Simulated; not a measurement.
# C_P in BP (F-43m): charge-transition levels and formation energies

Aim: at which Fermi levels does C_P in BP (F-43m) change its charge? The model is a cell of 54 host atoms with 1 P taken out and 1 C put in.

Main program and level: unnamed code; place-levels on r2SCAN runs: charge-transition levels and formation energies with image-charge correction and potential alignment at the atomic sites; PAW set soft_1.

## (1) The starting structure

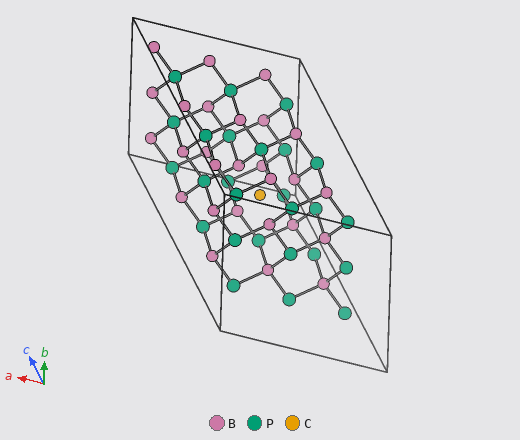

The cell as given, from a free direction (boron pink, phosphorus teal, carbon orange).

The cell holds 54 atoms: 27 B, 26 P and 1 C. Cell: a = 9.623 Å, b = 9.623 Å, c = 9.623 Å, α = 60.0°, β = 60.0°, γ = 60.0°. It derives from BP (space group F-43m). Nearest the centre at fractional (0.250, 0.583, 0.583): C10 at 0.00 Å, B35 at 1.96 Å, B29 at 1.96 Å, B17 at 1.96 Å, B33 at 1.96 Å, P28 at 3.21 Å, P14 at 3.21 Å, P6 at 3.21 Å.

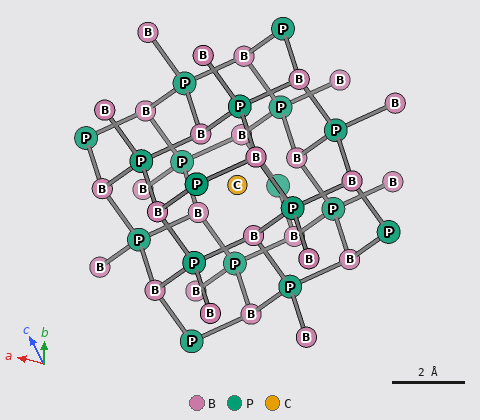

The atoms within 5 Å of the centre.

As a file:

```xyz
54
Lattice="0.0000 6.8046 6.8046 6.8046 0.0000 6.8046 6.8046 6.8046 0.0000" Properties=species:S:1:pos:R:3 pbc="T T T"
B     0.0000    0.0000    0.0000
P     3.4023    3.4023    3.4023
B     2.2682    2.2682    0.0000
P     5.6705    5.6705    3.4023
B     4.5364    4.5364    0.0000
P     7.9386    7.9386    3.4023
B     2.2682    0.0000    2.2682
P     5.6705    3.4023    5.6705
B     4.5364    2.2682    2.2682
C     7.9386    5.6705    5.6705
B     6.8046    4.5364    2.2682
P    10.2068    7.9386    5.6705
B     4.5364    0.0000    4.5364
P     7.9386    3.4023    7.9386
B     6.8046    2.2682    4.5364
P    10.2068    5.6705    7.9386
B     9.0727    4.5364    4.5364
P    12.4750    7.9386    7.9386
B     0.0000    2.2682    2.2682
P     3.4023    5.6705    5.6705
B     2.2682    4.5364    2.2682
P     5.6705    7.9386    5.6705
B     4.5364    6.8046    2.2682
P     7.9386   10.2068    5.6705
B     2.2682    2.2682    4.5364
P     5.6705    5.6705    7.9386
B     4.5364    4.5364    4.5364
P     7.9386    7.9386    7.9386
B     6.8046    6.8046    4.5364
P    10.2068   10.2068    7.9386
B     4.5364    2.2682    6.8046
P     7.9386    5.6705   10.2068
B     6.8046    4.5364    6.8046
P    10.2068    7.9386   10.2068
B     9.0727    6.8046    6.8046
P    12.4750   10.2068   10.2068
B     0.0000    4.5364    4.5364
P     3.4023    7.9386    7.9386
B     2.2682    6.8046    4.5364
P     5.6705   10.2068    7.9386
B     4.5364    9.0727    4.5364
P     7.9386   12.4750    7.9386
B     2.2682    4.5364    6.8046
P     5.6705    7.9386   10.2068
B     4.5364    6.8046    6.8046
P     7.9386   10.2068   10.2068
B     6.8046    9.0727    6.8046
P    10.2068   12.4750   10.2068
B     4.5364    4.5364    9.0727
P     7.9386    7.9386   12.4750
B     6.8046    6.8046    9.0727
P    10.2068   10.2068   12.4750
B     9.0727    9.0727    9.0727
P    12.4750   12.4750   12.4750
```

Known beforehand: the electronic dielectric constant, 9.31, and the static one, 9.42, computed on the host (DFPT, PBEsol, on the r2SCAN cell), and a cell off the functional's own equilibrium shifts the ionic part.

The cell's shortest repeat is 9.6 Å.

## (2) What was run first

A transition level is the Fermi level at which two charge states cost the same, so each charge needs its own total energy, at its own relaxed structure.

Random displacements of about 0.05 Å break the site symmetry at the start, so that the relaxation can reach a distorted minimum if there is one. Forces are taken on a 2×2×2 shifted mesh. The cell holds 1 electron more than the neutral one, with a uniform background that keeps it neutral on the whole.

The sampling was tested on the host first: at the k-points planned (1x1x1 shifted 0.25 0.25 0.25) its energy lies 0.152 eV an atom from the dense-mesh value, so the final energies take a denser sampling.

One of the inputs; charge, spin and start change from state to state.

Contents of qm1.relax/input.yaml:

```yaml
crystal:
  lattice:
    - [0.0, 2.26818541, 2.26818541]
    - [2.26818541, 0.0, 2.26818541]
    - [2.26818541, 2.26818541, 0.0]
  atoms:
    - { symbol: B, position: [0.0, 0.0, 0.0] }
    - { symbol: P, position: [0.75, 0.75, 0.75] }
  supercell: [3, 3, 3]
  defects: [{ substitution: { at: 9, symbol: C } }]
total_charge: -1
basis:
  ecutwfc: 500
  xc_grid: 2
hamiltonian:
  xc: r2scan
  pseudopotentials: { kind: paw, paw: { folder: soft_1 } }
kpoints:
  mp_grid: { grid: [2, 2, 2], shift: [0.5, 0.5, 0.5] }
scf:
  occupations: { method: fixed }
  max_iter: 100
output:
  forces: true
  charged_corrections: { epsilon: 9.31, static_epsilon: 9.42 }
relax:
  f_tol: 0.02
  max_steps: 80
  random_displacement: { amplitude: 0.05, seed: 2478 }
checkpoint:
  write: "../qm1.relax.run"
  compress: false
  write_wavefunctions: true
  write_every: 100000
```

Started as:

```bash
$ dft run input.yaml --threads 4 --pin off --max-ram 7536MiB --backend cpu --events-out ev --progress --plain --runs-dir out
```

The run of this state that the levels use, under r2SCAN:

Contents of qm1.point/input.yaml:

```yaml
crystal:
  checkpoint: "../qm1.relax.run"
  host: checkpoint
total_charge: -1
basis:
  ecutwfc: 500
  xc_grid: 2
hamiltonian:
  xc: r2scan
  pseudopotentials: { kind: paw, paw: { folder: soft_1 } }
kpoints:
  mp_grid: { grid: [2, 2, 2], shift: [0.5, 0.5, 0.5] }
scf:
  occupations: { method: fixed }
  max_iter: 100
output:
  forces: true
  eigenvalues: true
  charged_corrections:
    epsilon: 9.31
    static_epsilon: 9.42
    defect_position: [0.25, 0.583333, 0.583333]
  eigenstates: { localisation: true }
  populations: true
  band_densities: [{ bands: [v1, v1] }, { bands: [c1, c1] }]
  write_density: true
  write_potential: true
  volumetric_format: npy
checkpoint:
  read: "../qm1.relax.run"
  write: "../qm1.point.run"
  compress: false
  write_wavefunctions: false
  write_every: 100000
```

Relaxations under r2SCAN at a 2×2×2 shifted mesh; times on 4 threads of Arm Neoverse V1, shared host:

```
charge  moment (μB)  occupations    outcome  steps  largest displacement against the far atoms (Å)     time
    −1            0        fixed  converged      5                                            0.23  2.3 min
     0            1        fixed  converged     10                                            0.24  8.9 min
    +1            0        fixed  converged     13                                            0.25  4.2 min
    +1            2        fixed  converged      5                                            0.24  5.3 min
```

Single points under r2SCAN at a 2×2×2 shifted mesh; times on 4 threads of Arm Neoverse V1, shared host:

```
charge  moment (μB)  occupations    outcome  time
    −1            0        fixed  converged  27 s
     0            1        fixed  converged  53 s
    +1            0        fixed  converged  26 s
    +1            2        fixed  converged  54 s
```

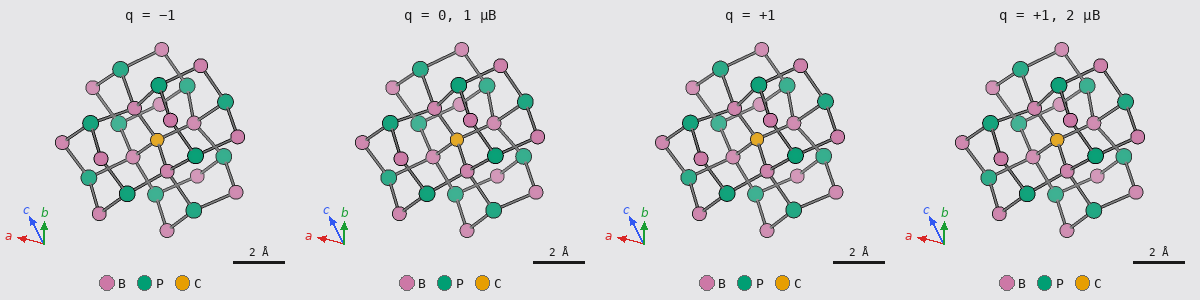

The structures near the centre after relaxation with r2SCAN, by charge.

Distances (Å) from C10 to the nearest atoms after relaxation with r2SCAN:

```
charge  moment (μB)      1.      2.      3.      4.      5.      6.
    −1            0  B 1.73  B 1.73  B 1.73  B 1.73  P 3.17  P 3.17
     0            1  B 1.71  B 1.73  B 1.73  B 1.74  P 3.16  P 3.16
    +1            0  B 1.69  B 1.73  B 1.73  B 1.76  P 3.15  P 3.16
    +1            2  B 1.72  B 1.73  B 1.73  B 1.73  P 3.17  P 3.17
```

## (3) place-levels, r2SCAN

A charged cell interacts with its images and the background, and its potential has another zero than the host's. place-levels removes the first by a point-charge model, screened by the static dielectric constant since the ions have relaxed around the charge, and the second by comparing potentials at atoms far from the defect.

The host is a run of the defect-free crystal in the same cutoffs, grids and k-points, so that basis and sampling errors cancel in part in the differences. The host is run in a cell of 2 atoms on a matching mesh. Its band edges are searched through the zone by a band path, so the gap is smaller than, or equal to, that on the mesh. Chemical potentials are energies per atom of P (black phosphorus) and C (diamond), run with the same functional and cutoff. Carbon is taken as diamond, which semilocal functionals can put about 0.1 eV an atom over graphite.

Contents of levels.point.yaml:

```yaml
host:
  run: host.point.run
states: [qm1.point.run, q0_M1.point.run, qp1.point.run, qp1_M2.point.run]
geometry_from:
  qm1.point.run: qm1.relax.run
  q0_M1.point.run: q0_M1.relax.run
  qp1.point.run: qp1.relax.run
  qp1_M2.point.run: qp1_M2.relax.run
  host.point.run: host.relax.run
chemical_potentials:
  P:
    energy: -759.166194
    dataset: "<sha256 of the dataset>"
  C:
    energy: -251.553391
    dataset: "<sha256 of the dataset>"
epsilon: 9.31
static_epsilon: 9.42
vertical:
  - { from: qm1.point.run, to: qm1.point_neutral.run }
  - { from: qp1.point.run, to: qp1.point_neutral.run }
  - { from: qp1_M2.point.run, to: qp1_M2.point_neutral.run }
```

Started as:

```bash
$ dft place-levels levels.point.yaml -- --threads 4 --pin off --max-ram 7536MiB
```

Numbers of over 12 decimals in the logs are rounded to 6 here.

The log of the run:

```text
[... repeated set-up lines and file paths are left out, and long positions are rounded to six places ...]
(+1/0) 0.034 eV beneath the valence edge (-0.393 eV without the band-filling correction), in the valence band; not on the lower envelope
(0/-1) 0.036 eV beneath the valence edge (-0.105 eV without the band-filling correction), in the valence band; not on the lower envelope
(+1/-1) 0.035 eV beneath the valence edge (-0.249 eV without the band-filling correction), in the valence band: charges between them are lowest nowhere
formation energy of charge +1: +2.828 eV with the Fermi level at the valence edge
formation energy of charge 0: +2.794 eV with the Fermi level at the valence edge
formation energy of charge -1: +2.758 eV with the Fermi level at the valence edge
vertical -1 to 0: no energy, since no alignment is typed
  the change from vertical[0].from (qm1.point.run) to vertical[0].to (qm1.point_neutral.run): by its potential at epsilon 9.31 it stands at 0.192 0.535 0.541, with an rms radius of about 4.9 Å (2.8 2.9 2.9 Å across the planes of the cell's vectors); [...]
vertical +1 to 0: no energy, since no alignment is typed
  the change from vertical[1].from (qp1.point.run) to vertical[1].to (qp1.point_neutral.run): by its potential at epsilon 9.31 it stands at 0.192 0.544 0.525, with an rms radius of about 5.0 Å (2.8 3.0 2.8 Å across the planes of the cell's vectors); [...]
vertical +1 to 0: no energy, since no alignment is typed
  the change from vertical[2].from (qp1_M2.point.run) to vertical[2].to (qp1_M2.point_neutral.run): by its potential at epsilon 9.31 it stands at 0.177 0.518 0.508, with an rms radius of about 4.7 Å (2.7 2.8 2.7 Å across the planes of the cell's vectors); [...]
  edges by r2scan, gap 1.407 eV; the host is sampled to repeats of 19.25 Å
  the defect's cells are sampled to repeats of 19.25 Å, like sampling
  charge +1: -24248.9509 eV with its correction of -0.154 eV, at epsilon 9.42, aligned at sites: -0.4111 eV, mean over 19 atomic sites at or beyond 4.81 Å from the defect at [0.2500, 0.5833, 0.5833], with +0.000000 for the charge's moments and without [...]
  charge 0: +0.000 eV for its dipole among its images, +0.000 omitted
  charge -1: -24230.9898 eV with its correction of +0.438 eV, at epsilon 9.42, aligned at sites: -0.1800 eV, mean over 19 atomic sites at or beyond 4.81 Å from the defect at [0.2500, 0.5833, 0.5833], with +0.000000 for the charge's moments and without [...]
  charge +1: states[3] (qp1_M2.point.run) stands 0.168 eV higher, with a moment of 2.00 μB against 0.00
  of states[2] (qp1.point.run): it parts from the run at its places by a charge that spreads by about 3 Å along one vector (1.4 Å or more is wide), by its potential at epsilon 9.31, taken for that of held ions (one typed too small widens it), where the cell [...]
  of states[1] (q0_M1.point.run): a band-filling correction moves a carrier to the host's band edge, which changes its energy by -0.069 eV; [...]
  of states[0] (qm1.point.run): it parts from the run at its places by a charge that spreads by about 2.9 Å along one vector (1.4 Å or more is wide), by its potential at epsilon 9.31, taken for that of held ions (one typed too small widens it), where the cell [...]
  of states[3] (qp1_M2.point.run): it parts from the run at its places by a charge that spreads by about 2.8 Å along one vector (1.4 Å or more is wide), by its potential at epsilon 9.31, taken for that of held ions (one typed too small widens it), where the [...]
  of vertical[0].from (qm1.point.run): it parts from the run at its places by a charge that spreads by about 2.9 Å along one vector (1.4 Å or more is wide), by its potential at epsilon 9.31, taken for that of held ions (one typed too small widens it), where [...]
  of vertical[0].to (qm1.point_neutral.run): band_overlap_at_count; stability_check_not_made
  of vertical[1].from (qp1.point.run): band_overlap_at_count; of the run under geometry_from: band_overlap_at_count; [...]
  of vertical[1].to (qp1.point_neutral.run): band_overlap_at_count; stability_check_not_made
  of vertical[2].from (qp1_M2.point.run): its moments are held at its close (magnetization.spin_locking), by a field of 0.040 eV a Bohr magneton, and its energy and levels are of the state that this holds: a run that lets them go can end lower; [...]
  of vertical[2].to (qp1_M2.point_neutral.run): band_overlap_at_count; stability_check_not_made
```

Wall time 0.46 s (4 threads of Arm Neoverse V1, shared host).

Levels between the charges placed, in eV above the valence top:

```
        gap (eV)  (+1/0)  (0/−1)
r2SCAN      1.41   -0.03   -0.04
```

Corrections by state:

```
charge  moment (μB)  image terms and alignment (eV)  band filling (eV)  ε used  over the lowest of its charge, as the program ranks them, band filling apart (eV)
    +1          0.0                          -0.154             -0.429    9.42                                                                              0.000
     0          1.0                           0.000             -0.069       -                                                                              0.000
    −1          0.0                           0.438                  -    9.42                                                                              0.000
    +1          2.0                          -0.153                  -    9.42                                                                              0.168
```

The charged structures listed were also run neutral, and place-levels reads from each pair, by the potential or the spins, how wide the charge is by which they differ; that can be the carrier of either run.

```
charge  rms radius (Å)  spread where it is widest against the cell (Å)  wide from (Å)  reading
    +1             5.0                                            2.96           1.36     wide
    −1             4.9                                            2.89           1.36     wide
```

The neutral runs of these pairs need not share the spin of the lowest neutral state, and very wide values only mean spread over the cell.

From the program's caveats on the states, each cut to its opening words:

- charge +1: it parts from the run at its places by a charge that spreads by about 3 Å along one vector (1.4 Å or more is wide), by its potential at epsilon 9.31, taken for [...]
- charge +1: a band-filling correction moves a carrier to the host's band edge, which changes its energy by -0.429 eV
- charge +1: its alignment with the host at atomic sites is doubtful: the mean over the far sites moves by -0.0633 eV from their farther parts to their nearer, more than [...]
- charge +1, 0 (1 μB): filled levels lie above empty ones at the fixed electron count
- charge 0 (1 μB): a band-filling correction moves a carrier to the host's band edge, which changes its energy by -0.069 eV
- charge 0 (1 μB): its alignment with the host at atomic sites is doubtful: the mean over the far sites moves by -0.0774 eV from their farther parts to their nearer, more than [...]
- charge 0 (1 μB), +1 (2 μB): flagged: stability check not made
- charge −1: it parts from the run at its places by a charge that spreads by about 2.9 Å along one vector (1.4 Å or more is wide), by its potential at epsilon 9.31, taken [...]
- charge −1: its alignment with the host at atomic sites is doubtful: the mean over the far sites moves by -0.0886 eV from their farther parts to their nearer, more than [...]
- charge +1 (2 μB): it parts from the run at its places by a charge that spreads by about 2.8 Å along one vector (1.4 Å or more is wide), by its potential at epsilon 9.31, taken [...]
- charge +1 (2 μB): its alignment with the host at atomic sites is doubtful: the mean over the far sites moves by -0.0585 eV from their farther parts to their nearer, more than [...]
- charge +1 (2 μB): its moments are held at its close (magnetization.spin_locking), by a field of 0.040 eV a Bohr magneton, and its energy and levels are of the state that this [...]

Chemical potentials of the elements' reference phases, run alike. Formation energies (elemental references), with the Fermi level at the valence top and at the conduction bottom (gap 1.41 eV):

```
charge  at valence top (eV)  at conduction bottom (eV)  correction included (eV)
    +1                 2.83                       4.23                     -0.58
     0                 2.79                       2.79                     -0.07
    −1                 2.76                       1.35                      0.44
```

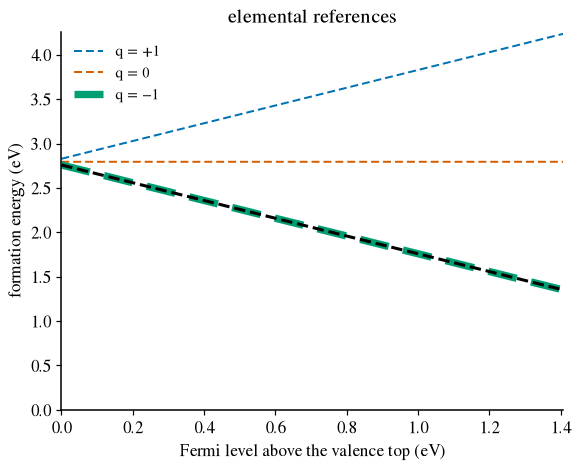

Formation energy against Fermi level; the thick line follows the lowest charge state.

Charge transition levels, in eV, zero at the valence-band top of the host:

```
     conduction bottom  valence top
C_P               1.41         0.00
```

```
       level  energy (eV)
C_P  (+1/−1)        -0.03
```

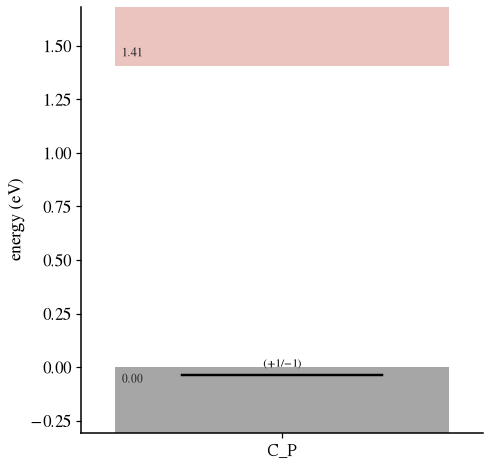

Charge transition levels. Shaded: valence and conduction bands.

## (4) Results

```json
{"gap of the host": "1.41 eV (r2SCAN)", "level (plus 1/0)": "0.03 eV below the valence top, not a change between lowest states (-0.39 eV above the valence top without the band-filling term)", "level (0/minus 1)": "0.04 eV below the valence top, not a change between lowest states (-0.10 eV above the valence top without the band-filling term)", "lowest of the charges placed, just above the valence top (0.02 eV)": "−1", "lowest of the charges placed, just below the conduction bottom (0.02 eV)": "−1", "lowest formation energy at mid-gap of the charges run, elemental references": "2.05 eV"}
```

**Reading.** Of the charges placed (−1, 0 and +1), −1 is the lowest from 0.02 eV above the valence top to 0.02 eV below the conduction bottom, a gap of 1.41 eV. Charges below −1 were not placed, so these runs say nothing of levels that involve them. States placed: +1 at 0 μB and 2 μB; 0 at 1 μB; −1 at 0 μB. Other spin states or structures, where not listed, weren't placed. The program finds carriers beyond a band edge of the host and adds a band-filling term at charge 0 (-0.07 eV) and +1 (-0.43 eV); steps to such a charge show no bound level, and a defect level inside a band would be read the same way. C is taken at its element; compounds, which aren't counted here, bound the chemical potentials and would shift these formation energies. The program doubts the alignment of potentials for at least one state, a sign that the cell is small. Keep in mind: r2SCAN makes the gap too small and tends to spread out bound carriers.

[Logs are printed without paths, hosts, clocks, repeated set-up lines and the standing remarks that a program may print on its own settings, such as how far it seeks lower states.]

[Hosts, paths, dates, database ids (printed as entryN), source tags and the programs' standing remarks are cut or masked in the printed files.]

[Where a table of states has a column of steps, it counts the stored structures, which are thinned; the runs took as many ionic steps or more.]

[A defect's name tells the site on which it was built; relaxed atoms can leave that site.]

[For some hosts the program warned that the k-mesh of the response run may be too coarse for force constants and the static dielectric constant; such warnings are not shown here.]
